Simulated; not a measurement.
Run report: Cu$_{4}$HCO$_{4}$, single-point calculation

The run: single-point calculation of Cu$_{4}$HCO$_{4}$ (slab, 10 atoms in the cell). Method and program: DFT, PBE, plane waves, PAW, no spin polarisation.

The structure derives from an entry of the Crystallography Open Database.

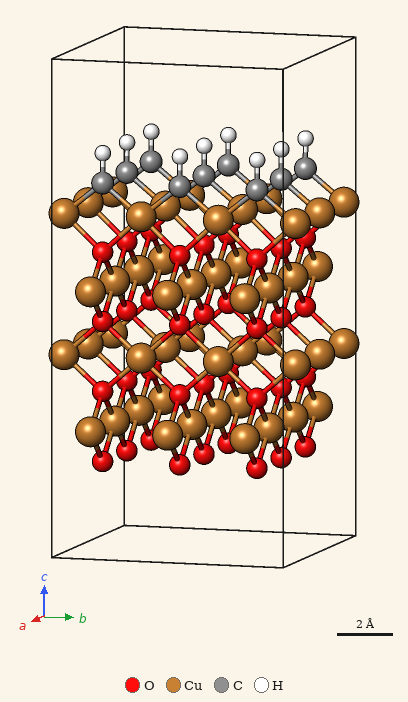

Figure 1. The structure (ball-and-stick view of the 3 × 3 repeat of the cell, with the vacuum cut short, seen slightly off an axis). An atom can appear more than once, as a periodic image.

The input:
```yaml
crystal:
  lattice:
    - [2.9486966773, 0.0, 0.0]
    - [0.0129799916, 2.9486681086, 0.0]
    - [0.0, 0.0, 29.1148310854]
  atoms:
    - { symbol: O, position: [0.5057974906, 0.5057743898, 0.2919474262] }
    - { symbol: Cu, position: [0.0057978908, 0.5057978908, 0.3361803125] }
    - { symbol: O, position: [0.505798291, 0.5058213918, 0.3804131987] }
    - { symbol: Cu, position: [0.505821792, 0.005821792, 0.4246460851] }
    - { symbol: O, position: [0.5057195936, 0.5058153252, 0.4687484623] }
    - { symbol: Cu, position: [0.0056410669, 0.5056962118, 0.5129393249] }
    - { symbol: O, position: [0.5054787634, 0.5056239182, 0.5562750123] }
    - { symbol: Cu, position: [0.5041404503, 0.0056340449, 0.6031418335] }
    - { symbol: C, position: [0.5029767015, 0.505703041, 0.6434800439] }
    - { symbol: H, position: [0.497018177, 0.5057451044, 0.681238405] }
kpoints:
  mp_grid: { grid: [7, 7, 1] }
hamiltonian:
  xc: pbe
scf:
  occupations: { method: gaussian, width: 0.1 }
  lower_state_search: "off"
output:
  forces: true
  eigenvalues: true
efield:
  axis: 3
  dipole_correction: true
  ramp_width: 0.04
accuracy: medium
```

Launch command:
```bash
dft run input.yaml --threads 2 --pin off --max-ram 5120MiB --backend cpu --events-out ev --progress --plain --runs-dir out
```

Log:
```
Engine: dft, x86_64-unknown-linux-gnu
Pseudopotentials: kind: paw
Pseudopotential: O, paw, valence charge 6, recommended cutoff 420 eV (normal), O.paw
Pseudopotential: Cu, paw, valence charge 19, recommended cutoff 420 eV (normal), Cu.paw
Pseudopotential: C, paw, valence charge 4, recommended cutoff 420 eV (normal), C.paw
Pseudopotential: H, paw, valence charge 1, recommended cutoff 420 eV (normal), H.paw
Functional definition: PBE
  parameter kappa = 0.804
  parameter beta = 0.06672455060314922
  exchange = pbe_x(kappa = kappa, mu = beta*pi^2/3)
  correlation = pbe_c(beta = beta)
Crystal: 10 atoms, lattice volume = 253.146 Å³
Basis set: ecut = 420 eV, 4837 PW (Γ), exchange–correlation on 40×40×400 points (8 copies of the dense FFT grid, shifted against one another)
Bands: 63, of which v1, the nominal top of the filled ones, is band 53 counted from 1 (52 counted from 0)
Symmetry: 1 space group operations
Space group: P1 (ITA 1), of the structure as read, at distance tolerance 6.3e-5 Å
k-points: 25 of 49 (time reversal used)
Non-local potential: O, projectors of the file, l = 0: 2, l = 1: 2, l = 2: 1
Non-local potential: Cu, projectors of the file, l = 0: 3, l = 1: 2, l = 2: 3, l = 3: 1
Non-local potential: C, projectors of the file, l = 0: 2, l = 1: 2, l = 2: 1
Non-local potential: H, projectors of the file, l = 0: 2, l = 1: 1
PAW form: soft (Blöchl's): semilocal exchange-correlation on the pseudo side does not see the compensation charge
PAW one-centre angular grid: O, 110 points (default); XC on 64 Gauss nodes
PAW one-centre angular grid: Cu, 590 points (default); XC on 64 Gauss nodes
PAW one-centre angular grid: C, 110 points (default); XC on 64 Gauss nodes
PAW one-centre angular grid: H, 110 points (default); XC on 64 Gauss nodes
Initial density: superposition of atomic densities (neutral atoms: chi_scale 0, normalization atom), corrected by the library's trained network
Initial wavefunctions: pseudopotential atomic-orbital guess
Functional: x = pbe(κ = 0.804, μ = 0.2195149727645171), c = pbe(β = 0.06672455060314922)
SCF iter   1: F=—  HF=-29027.636478 eV  |F-HF|=—  |Δ(HF+E_count)|=         —  Δρ=2.19e-2  dr2=1.66e1  ethr=1.77e-3  p=0.250 e·Å  D=1.79e-1 V/Å  ΔV_dip=-5.21 eV  dr2_dipole=8.76e0  V_vac-E_F(+/−)=3.53/8.74 eV  ⟨swp⟩=7.3  Hψ=6499  notcnv=0  defer=21
efield: sawtooth ramp at fractional position 0.9666 (placed from the atoms, in the widest stretch of the axis that holds none; the zero of the levels goes with the place), width 0.0400; the density the first Hamiltonian is built on has a dipole p = 0.250 e·Å; the dipole correction subtracts the counter field D = 1.79e-1 V/Å, which shifts the + side's vacuum level by -5.21 eV against the − side's; the planar-averaged density in the ramp window peaks in size at 9.5e-6 e/Å³
preconditioner: auto → LDOS  [metal: Δε(μ)=0.006 eV  Ē_g=9.157 eV  σ=0.100 eV  W_gap=0.03  n_scr=56 (ndim 8)  ℏωp=19.9 eV  f_vac=0.567  D(μ)=6.36/eV (n_scr^D=22)  β→1.0]
SCF iter   2: F=—  HF=-29027.424641 eV  |F-HF|=—  |Δ(HF+E_count)|=   2.12e-1  Δρ=1.17e-2  dr2=1.57e0  ethr=1.77e-3  p=0.218 e·Å  D=1.56e-1 V/Å  ΔV_dip=-4.54 eV  dr2_dipole=4.44e-1  V_vac-E_F(+/−)=3.89/8.43 eV  ⟨swp⟩=2.2  Hψ=1966  notcnv=0  defer=51
SCF iter   3: F=—  HF=-29027.459493 eV  |F-HF|=—  |Δ(HF+E_count)|=   3.49e-2  Δρ=2.37e-3  dr2=1.98e-2  ethr=1.49e-3  p=0.219 e·Å  D=1.57e-1 V/Å  ΔV_dip=-4.56 eV  dr2_dipole=6.24e-3  V_vac-E_F(+/−)=3.96/8.52 eV  ⟨swp⟩=2.0  Hψ=1679  notcnv=0  defer=51
SCF iter   4: F=—  HF=-29027.461624 eV  |F-HF|=—  |Δ(HF+E_count)|=   2.13e-3  Δρ=1.69e-3  dr2=1.74e-2  ethr=1.89e-5  p=0.218 e·Å  D=1.56e-1 V/Å  ΔV_dip=-4.54 eV  dr2_dipole=3.67e-3  V_vac-E_F(+/−)=3.97/8.51 eV  ⟨swp⟩=2.0  Hψ=2267  notcnv=0  defer=51
SCF iter   5: F=—  HF=-29027.461160 eV  |F-HF|=—  |Δ(HF+E_count)|=   4.64e-4  Δρ=5.53e-4  dr2=2.43e-3  ethr=1.66e-5  p=0.218 e·Å  D=1.56e-1 V/Å  ΔV_dip=-4.53 eV  dr2_dipole=2.40e-4  V_vac-E_F(+/−)=3.98/8.51 eV  ⟨swp⟩=1.8  Hψ=1793  notcnv=0  defer=51
SCF iter   6: F=—  HF=-29027.461158 eV  |F-HF|=—  |Δ(HF+E_count)|=   1.68e-6  Δρ=2.90e-4  dr2=2.22e-4  ethr=2.32e-6  p=0.218 e·Å  D=1.56e-1 V/Å  ΔV_dip=-4.53 eV  dr2_dipole=4.83e-6  V_vac-E_F(+/−)=3.98/8.51 eV  ⟨swp⟩=1.5  Hψ=1616  notcnv=0  defer=46
SCF iter   7: F=—  HF=-29027.461162 eV  |F-HF|=—  |Δ(HF+E_count)|=   3.73e-6  Δρ=1.36e-4  dr2=9.21e-5  ethr=2.11e-7  p=0.218 e·Å  D=1.56e-1 V/Å  ΔV_dip=-4.53 eV  dr2_dipole=1.17e-5  V_vac-E_F(+/−)=3.98/8.51 eV  ⟨swp⟩=2.5  Hψ=2230  notcnv=0  defer=46
SCF iter   8: F=—  HF=-29027.460805 eV  |F-HF|=—  |Δ(HF+E_count)|=   3.57e-4  Δρ=1.02e-4  dr2=2.80e-5  ethr=8.77e-8  p=0.218 e·Å  D=1.56e-1 V/Å  ΔV_dip=-4.53 eV  dr2_dipole=8.60e-7  V_vac-E_F(+/−)=3.98/8.51 eV  ⟨swp⟩=1.4  Hψ=1570  notcnv=0  defer=46
SCF iter   9: F=—  HF=-29027.460805 eV  |F-HF|=—  |Δ(HF+E_count)|=   3.24e-7  Δρ=4.95e-5  dr2=1.02e-5  ethr=2.67e-8  p=0.218 e·Å  D=1.56e-1 V/Å  ΔV_dip=-4.53 eV  dr2_dipole=2.00e-6  V_vac-E_F(+/−)=3.98/8.51 eV  ⟨swp⟩=1.7  Hψ=1698  notcnv=0  defer=46
SCF iter  10: F=—  HF=-29027.460807 eV  |F-HF|=—  |Δ(HF+E_count)|=   1.33e-6  Δρ=2.19e-5  dr2=1.06e-6  ethr=9.68e-9  p=0.218 e·Å  D=1.56e-1 V/Å  ΔV_dip=-4.53 eV  dr2_dipole=2.97e-8  V_vac-E_F(+/−)=3.98/8.51 eV  ⟨swp⟩=1.4  Hψ=1655  notcnv=0  defer=46
SCF iter  11: F=—  HF=-29027.460808 eV  |F-HF|=—  |Δ(HF+E_count)|=   1.16e-6  Δρ=1.70e-5  dr2=6.36e-7  ethr=1.01e-9  p=0.218 e·Å  D=1.56e-1 V/Å  ΔV_dip=-4.53 eV  dr2_dipole=1.56e-8  V_vac-E_F(+/−)=3.98/8.51 eV  ⟨swp⟩=2.0  Hψ=2263  notcnv=0  defer=46
SCF iter  12: F=—  HF=-29027.460808 eV  |F-HF|=—  |Δ(HF+E_count)|=   9.70e-8  Δρ=5.84e-6  dr2=2.09e-7  ethr=6.05e-10  p=0.218 e·Å  D=1.56e-1 V/Å  ΔV_dip=-4.53 eV  dr2_dipole=4.87e-8  V_vac-E_F(+/−)=3.98/8.51 eV  ⟨swp⟩=1.1  Hψ=1536  notcnv=0  defer=46
SCF iter  13: F=-29027.460808 eV  HF=-29027.460808 eV  |F-HF|=5.66e-8  |Δ(HF+E_count)|=   1.60e-7  Δρ=4.02e-6  dr2=5.02e-8  ethr=9.52e-11  p=0.218 e·Å  D=1.56e-1 V/Å  ΔV_dip=-4.53 eV  dr2_dipole=4.16e-9  V_vac-E_F(+/−)=3.98/8.51 eV  ⟨swp⟩=15.0  Hψ=6295  notcnv=0
SCF 1 converged in 13 iterations: F = -29027.460808 eV  dr2 = 5.02e-8
  greatest PAW one-centre occupation: 1.000 electrons in one spin orbital (limit 2), on the Cu atom at site 3 (counted from 0), in its partial waves of l = 0
```

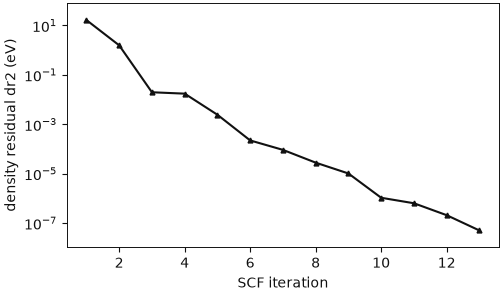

Figure 2. Convergence of the self-consistent field: density residual dr2 against the SCF iteration. The residual falls at every step.

```
SCF converged after 13 iterations
Free energy (F): -29027.460808 eV
Harris-Foulkes:  -29027.460808 eV  (|F-HF|=5.66e-8)
Internal energy: -29027.424889 eV  (E = F + TS)
E sigma→0 (E₀):  -29027.442849 eV
Entropy (-TS):   -0.035919 eV (-3.592 meV/atom)
Fermi energy:    0.195231 eV
Dipole field:    D = 0.155480 V/Å  (p = 0.217511 e·Å, saw-weighted, corrected)
Work function:   Φ+ = 3.9837 eV   Φ− = 8.5104 eV
Levels:          The Fermi level and band energies are counted from a zero that moves with the ramp; work functions are not
--- Per-component energies (eV) ---
  E_band       = -2945.280361
  E_kinetic    = 1971.841085
  E_local      = -240507.727098  (includes V_loc(G=0)·N_el)
  E_nonlocal   = 1764.118838
  E_hartree    = 118313.970060
  E_xc         = -700.689289
  E_vxc        = -896.835651  (∫ρ·V_xc dr)
  E_paw        = -7359.314257  (= ΣΔE_a)
  E_vpaw       = -1913.625822  (= ΣTr[D̂ρ^β])
  E_aug_tail   = 0.009561  (compensation charges beyond the density's cutoff)
  E_efield     = 0.016909  (sawtooth field / dipole correction)
  E_vefield    = 9.049092  (∫n·V_field dr)
  E_ewald      = 97490.349302
  E_smearing   = -0.035919  (= −TS)
  E_closure    = -0.000000  (closes the sum)
  Σ components = -29027.460808   (vs F -29027.460808, Δ=0.00e0)
--- Forces (eV/Å), atoms counted from 1 ---
  atom   1  O     -0.00002490     0.00006283     2.18986000
  atom   2  Cu     0.00002699     0.00006177    -1.93703601
  atom   3  O      0.00027345    -0.00000042    -0.20440375
  atom   4  Cu    -0.00001878    -0.00025164    -0.05084843
  atom   5  O     -0.00014572    -0.00006927    -0.02321497
  atom   6  Cu    -0.00242059     0.00023631     0.02672834
  atom   7  O     -0.00019485    -0.00011170     0.00662564
  atom   8  Cu     0.00983689     0.00233662     0.00655621
  atom   9  C     -0.02302777    -0.00204428    -0.00248897
  atom  10  H      0.01569547    -0.00021611    -0.01181615
  max |Σ_I F_I| component: 3.81e-5 eV/Å
--- Band table (eV; the first three rows and the last of 25) ---
  k-point 0: bands = ["-113.2840", "-112.7175", "-112.4803", "-112.4525", "-70.8484", "-70.7552", "-70.2864", "-70.2612", "-70.2459", "-69.9948", "-69.9520", "-69.9498", "-69.9026", "-69.6488", "-69.6155", "-69.5961", "-19.3578", "-18.8711", "-18.3771", "-16.5989", "-11.8885", "-7.5220", "-6.6322", "-5.1674", "-5.1528", "-5.1437", "-5.0387", "-4.9640", "-3.6232", "-3.5306", "-3.5177", "-3.4952", "-3.1885", "-3.0910", "-2.9338", "-2.8469", "-2.7530", "-2.7512", "-2.5833", "-2.4477", "-2.1888", "-2.1614", "-2.1427", "-2.0859", "-2.0420", "-2.0261", "-1.7872", "-1.4299", "-1.2327", "-1.2084", "0.0739", "0.6218", "0.7519", "1.1014", "2.1073", "2.3111", "2.7435", "3.3011", "3.7695", "4.7495", "5.0419", "6.3659", "6.7546"]
  k-point 1: bands = ["-113.2839", "-112.7175", "-112.4802", "-112.4524", "-70.8504", "-70.7550", "-70.2863", "-70.2611", "-70.2458", "-69.9947", "-69.9523", "-69.9515", "-69.9024", "-69.6504", "-69.6153", "-69.5978", "-19.2607", "-18.8088", "-18.3223", "-16.5444", "-11.7287", "-7.3494", "-6.4618", "-5.6167", "-5.1934", "-5.1442", "-4.9448", "-4.6938", "-4.3851", "-3.7307", "-3.4919", "-3.4834", "-3.2919", "-3.0486", "-2.9503", "-2.7987", "-2.7610", "-2.6641", "-2.6451", "-2.5365", "-2.2867", "-2.1841", "-2.1176", "-2.0003", "-1.9012", "-1.8688", "-1.7241", "-1.4604", "-1.4400", "-1.1220", "-0.2526", "0.4050", "0.6888", "1.1127", "1.7804", "2.2118", "2.8861", "3.7327", "4.2058", "5.1296", "5.3949", "6.6558", "6.9171"]
  k-point 2: bands = ["-113.2837", "-112.7173", "-112.4800", "-112.4522", "-70.8550", "-70.7546", "-70.2861", "-70.2608", "-70.2456", "-69.9945", "-69.9567", "-69.9515", "-69.9018", "-69.6541", "-69.6150", "-69.6016", "-19.0327", "-18.6692", "-18.1896", "-16.4179", "-11.3230", "-6.9444", "-6.1127", "-5.8391", "-5.6709", "-5.2553", "-5.1107", "-4.9632", "-4.8909", "-4.3449", "-3.5071", "-3.4198", "-3.1500", "-3.0275", "-3.0030", "-2.9002", "-2.7971", "-2.6995", "-2.6368", "-2.5396", "-2.2760", "-2.2112", "-2.1943", "-1.9708", "-1.8125", "-1.7414", "-1.5791", "-1.5283", "-1.4660", "-1.1018", "-0.6355", "-0.0302", "0.6532", "0.8038", "1.1471", "2.4880", "4.0322", "4.6884", "4.9431", "5.6819", "6.1896", "6.3753", "7.6765"]
  k-point 24: bands = ["-113.2835", "-112.7170", "-112.4797", "-112.4520", "-70.8498", "-70.7544", "-70.2964", "-70.2693", "-70.2447", "-70.0053", "-69.9513", "-69.9506", "-69.9018", "-69.6498", "-69.6239", "-69.5971", "-18.7943", "-18.3532", "-18.1197", "-16.2676", "-10.8423", "-6.5249", "-6.4362", "-6.2339", "-6.0035", "-5.3300", "-5.2599", "-5.0457", "-4.1259", "-4.0582", "-3.9166", "-3.5974", "-3.5463", "-3.0218", "-2.9384", "-2.8866", "-2.6861", "-2.6491", "-2.5484", "-2.4816", "-2.3544", "-2.2365", "-2.1971", "-2.0955", "-2.0263", "-1.8113", "-1.7429", "-1.7082", "-1.3971", "-1.1967", "-0.9598", "0.0783", "0.1985", "0.3315", "0.8271", "2.3708", "4.4469", "5.3708", "5.7217", "6.2669", "6.6131", "8.1626", "8.3588"]
```

Results in brief:

| quantity | value |
| --- | --- |
| outcome | converged |
| electrons treated | 105 |
| free energy | −29027.4608 eV |
| Fermi energy | 0.195 eV |
| gap on the k-point mesh | none (metallic) |
| largest force (length of the vector) | 2.190 eV/Å |
| hardware | 2 threads of INTEL XEON PLATINUM @ 2.10GHz (Emerald Rapids), 24 GiB of memory available, shared host |
| wall time | 13 s (CPU time 26 s) |
| peak memory | 0.68 GiB |

Settings chosen away from the usual ones: accuracy set to medium; kpoints.mp_grid.grid set to [7, 7, 1] (from [10, 10, 1]); scf.lower_state_search set to off; basis.ecutwfc removed. These settings are looser than, or depart from, a standard set-up, so the numbers are not reference values for this system. The run has no spin polarisation, so a magnetic state may lie lower.
